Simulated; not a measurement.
MgS: single-point calculation

The run: single-point calculation of MgS (2 atoms in the cell). Method and program: DFT PBEsol, scalar-relativistic, plane waves, PAW, no spin polarisation.

The structure derives from an entry of the Crystallography Open Database. Figures and captions count atoms from 1; the log counts them from 0 in places.

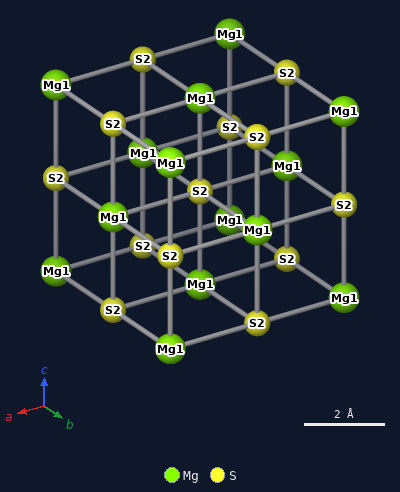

The structure (ball-and-stick view of the cell 4 times as large as that of the calculation, set on its symmetry axes, seen at an oblique angle; atoms are numbered from 1 in the order of the input). Near neighbours in the crystal (not all of them lie inside the picture): Mg has 6 S at 2.60 Å; S has 6 Mg at 2.60 Å.

Input
```yaml
crystal:
  lattice:
    - [0.0, 2.60165, 2.60165]
    - [2.60165, 0.0, 2.60165]
    - [2.60165, 2.60165, 0.0]
  atoms:
    - { symbol: Mg, position: [0.0, 0.0, 0.0] }
    - { symbol: S, position: [0.5, 0.5, 0.5] }
basis:
  ecutwfc: 420
  fft_grid_basis: typed
kpoints:
  mp_grid: { grid: [10, 10, 10] }
hamiltonian:
  xc: pbesol
scf:
  occupations: { method: gaussian, width: 0.05 }
  n_extra_bands: 6
output:
  forces: true
  stress: false
  eigenvalues: true
  bader: false
  write_density: false
  volumetric_format: npy
  band_densities:
    - { e_range: [-1.95, -1.34] }
    - { e_range: [1.34, 1.95] }
    - { e_range: [-6.26, -4.61] }
    - { e_range: [-4.61, -2.98] }
    - { e_range: [-6.27, -1.32] }
    - { e_range: [-14.06, -12.26] }
  dos:
    e_range: [-30, 8]
    de: 0.02
    method: { smearing: { sigma: 0.03, scheme: gaussian } }
    projected: { site_lists: { Mg: [Mg], S: [S] } }
checkpoint:
  read: start.run
  write: ck
  compress: false
  write_wavefunctions: false
  write_every: 100000
```

Launch command:
```bash
dft run input.yaml --threads 1 --pin off --max-ram 2560MiB --backend cpu --events-out ev --progress --plain --runs-dir out
```

Output
```
scf.n_extra_bands = 6 over 8 filled bands (N_el = 16.0): the run solves 14 bands
Engine: dft, x86_64-unknown-linux-gnu
Pseudopotentials: kind: paw
Pseudopotential: Mg, paw, valence charge 10, recommended cutoff 420 eV (normal), Mg.paw
Pseudopotential: S, paw, valence charge 6, recommended cutoff 420 eV (normal), S.paw
Functional definition: PBEsol
  exchange = pbesol_x
  correlation = pbesol_c
Crystal: 2 atoms, lattice volume = 35.219 Å³
Basis set: ecut = 420 eV, 701 PW (Γ), exchange–correlation on 50×50×50 points (8 copies of the dense FFT grid, shifted against one another)
Bands: 14, of which v1, the nominal top of the filled ones, is band 8 counted from 1 (7 counted from 0)
Symmetry: 48 space group operations
Space group: Fm-3m (ITA 225), of the structure as read, at distance tolerance 3.3e-5 Å
k-points: 47 of 1000
Non-local potential: Mg, projectors of the file, l = 0: 3, l = 1: 2, l = 2: 1
Non-local potential: S, projectors of the file, l = 0: 2, l = 1: 2, l = 2: 2
PAW form: soft (Blöchl's): semilocal exchange-correlation on the pseudo side does not see the compensation charge
PAW frozen core: Mg, regenerated for the run's functional, and the local potential with it (the file was generated under x = pbe(κ = 0.804, μ = 0.2195149727645171), c = pbe(β = 0.06672455060314922))
PAW frozen core: S, regenerated for the run's functional, and the local potential with it (the file was generated under x = pbe(κ = 0.804, μ = 0.2195149727645171), c = pbe(β = 0.06672455060314922))
PAW one-centre angular grid: Mg, 110 points (default); XC on 64 Gauss nodes
PAW one-centre angular grid: S, 110 points (default); XC on 64 Gauss nodes
Initial density: read from a saved state, or passed on in memory by an earlier SCF of this step, an earlier step, the calling program or the single point that the run made first
Stability of the state it starts from, as read at its close in the unpolarized treatment: not read negative (Ritz values of 1 − χ₀K, real part plus size of imaginary part, from 0.98 to 1.6, by its mixing steps under the symmetry group of the SCF that read it)
Initial wavefunctions: pseudopotential atomic-orbital guess
Functional: x = pbesol(κ = 0.804, μ = 0.12345679012345678), c = pbesol(β = 0.046)
iter 1 solved again at ethr=3.29e-6 eV; its pass at ethr=3.10e-3 eV (dr2=5.26e-4 eV) is discarded
SCF iter   1: F=—  HF=-2799.916613 eV  |F-HF|=—  |Δ(HF+E_count)|=         —  Δρ=2.09e-6  dr2=4.75e-10  ethr=3.29e-6  ⟨swp⟩=2.4  Hψ=5116  notcnv=0
eigensolver tolerance schedule: the retry pair's looser diagonalisation over-reported the residual by 1107158.49 of it (diagonalisation noise at an unbounded share of the residual, at the tolerance the schedule requests for it); recorded, not acted on — ethr = c·dr2/N_el stays at c = 1.0e-1
preconditioner: auto → none  [insulator: Δε(μ)=2.702 eV  Ē_g=13.379 eV  σ=0.050 eV  W_gap=1.00  n_scr=8 (ndim 8)  ℏωp=17.7 eV  f_vac=0.000  D(μ)=0.00/eV (n_scr^D=0)  ε∞_Penn≈2.7]
SCF iter   2: F=—  HF=-2799.916613 eV  |F-HF|=—  |Δ(HF+E_count)|=   1.22e-7  Δρ=1.37e-6  dr2=2.86e-10  ethr=2.97e-12  ⟨swp⟩=6.8  Hψ=3188  notcnv=0
SCF iter   3: F=-2799.916613 eV  HF=-2799.916613 eV  |F-HF|=9.23e-11  |Δ(HF+E_count)|=  1.64e-10  Δρ=7.61e-7  dr2=7.67e-11  ethr=1.79e-12  ⟨swp⟩=1.0  Hψ=1880  notcnv=0
SCF 1 converged in 3 iterations: F = -2799.916613 eV  dr2 = 7.67e-11
  greatest PAW one-centre occupation: 1.000 electrons in one spin orbital (limit 2), on the Mg atom at site 0 (counted from 0), in its partial waves of l = 0
SCF converged after 3 iterations
Free energy (F): -2799.916613 eV
Harris-Foulkes:  -2799.916613 eV  (|F-HF|=9.23e-11)
Internal energy: -2799.916613 eV  (E = F + TS)
E sigma→0 (E₀):  -2799.916613 eV
Fermi energy:    7.685124 eV
--- Per-component energies (eV) ---
  E_band       = -330.841069
  E_kinetic    = 184.834990
  E_local      = -1665.697477  (includes V_loc(G=0)·N_el)
  E_nonlocal   = 124.250421
  E_hartree    = 592.315698
  E_xc         = -126.291565
  E_vxc        = -126.549739  (∫ρ·V_xc dr)
  E_paw        = -865.709471  (= ΣΔE_a)
  E_vpaw       = -32.310522  (= ΣTr[D̂ρ^β])
  E_aug_tail   = -0.000001  (compensation charges beyond the density's cutoff)
  E_ewald      = -1043.740020
  E_core_change = 0.120812  (= ΣΔE_core)
  E_smearing   = -0.000000  (= −TS)
  E_closure    = 0.000000  (closes the sum)
  Σ components = -2799.916613   (vs F -2799.916613, Δ=0.00e0)
--- Forces (eV/Å), atoms counted from 1 ---
  atom   1  Mg    -0.00000000     0.00000000    -0.00000000
  atom   2  S      0.00000000    -0.00000000    -0.00000000
  max |Σ_I F_I| component: 5.78e-30 eV/Å
--- Band table (eV; the first three rows and the last of 47) ---
  k-point 0: bands = ["-67.9863", "-34.9265", "-34.9265", "-34.9265", "-6.3465", "6.3339", "6.3339", "6.3339", "9.9278", "14.1473", "14.1473", "14.1473", "16.5502", "16.5502"]
  k-point 1: bands = ["-67.9863", "-34.9272", "-34.9266", "-34.9266", "-6.2475", "5.5932", "6.2662", "6.2662", "10.5195", "13.8859", "14.3325", "14.3325", "16.0657", "16.0657"]
  k-point 2: bands = ["-67.9862", "-34.9289", "-34.9268", "-34.9268", "-5.9678", "4.1958", "6.1017", "6.1017", "11.1508", "14.0295", "14.3128", "14.3128", "16.0014", "16.0014"]
  k-point 46: bands = ["-67.9859", "-34.9314", "-34.9303", "-34.9291", "-4.6017", "2.7211", "3.4440", "3.9985", "11.1579", "13.0731", "14.7547", "15.2608", "20.2225", "20.9508"]
--- Band densities, each state counted as filled ---
  window                                       electrons  max residual (eV)  cut levels
  e_range: [-1.95, -1.34]                       0.534000             2.0e-7           0
  e_range: [1.34, 1.95]                         0.066000             6.7e-5           0
  e_range: [-6.26, -4.61]                       1.690000             2.3e-6           0
  e_range: [-4.61, -2.98]                       1.780000             1.4e-6           0
  e_range: [-6.27, -1.32]                       6.000000             2.3e-6           0
  e_range: [-14.06, -12.26]                     2.000000             1.4e-6           0
```

Results in brief

- outcome: converged
- space group (tolerance 0.01 Å): Fm-3m (225)
- electrons treated: 16
- free energy: −2799.9166 eV
- Fermi energy: 7.685 eV
- gap on the k-point mesh: 2.70 eV
- largest force (length of the vector): under 0.001 eV/Å
- hardware: 1 thread of Intel Xeon (Sapphire Rapids), 16 GiB of memory available, shared host
- wall time: 1.1 s
- peak memory: 0.35 GiB
